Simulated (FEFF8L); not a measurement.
# Fine structure above the Sn K edge of BaSn₃

BaSn₃ (space group P6₃/mmc, No. 194), with a = 7.228 Å and c = 5.469 Å. The EXAFS of the Sn atoms was computed with FEFF from the structure: scattering paths within 6.3 Å, amplitude factor 0.9. Left: the oscillations, weighted by k². Right: the size of their Fourier transform over k from 3 to 14.5 1/Å. Ticks at the foot mark the neighbours' distances.

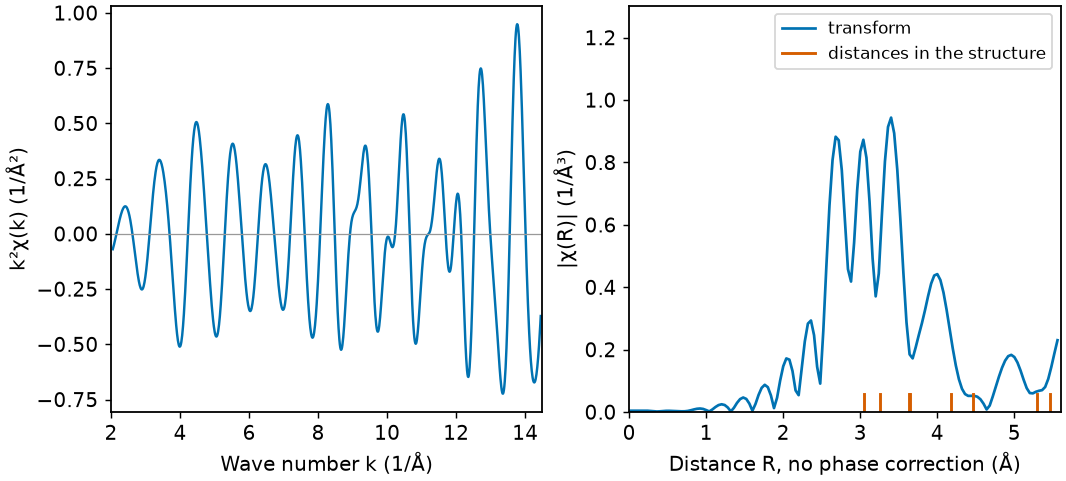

The nearest neighbours are two Sn at 3.05 Å, four Sn at 3.25 Å, four Ba at 3.63 to 3.65 Å and two Sn at 4.18 Å. The transform's peaks needn't stand at these distances: no phase correction is made, shells interfere, scattering over several neighbours adds peaks of its own, and a heavy neighbour alone can give two peaks. The highest peak lies at 3.39 Å. The curves are for 20 K; the thermal damping follows a Debye model with 140 K, an assumed value. As all pairs share one Debye temperature, stiff bonds come out too soft and soft ones too stiff.

Measured cost: 7.8 s on 1 thread of Arm Neoverse N1, shared host (FEFF8L, EXAFS paths, BaSn3, core hole full).
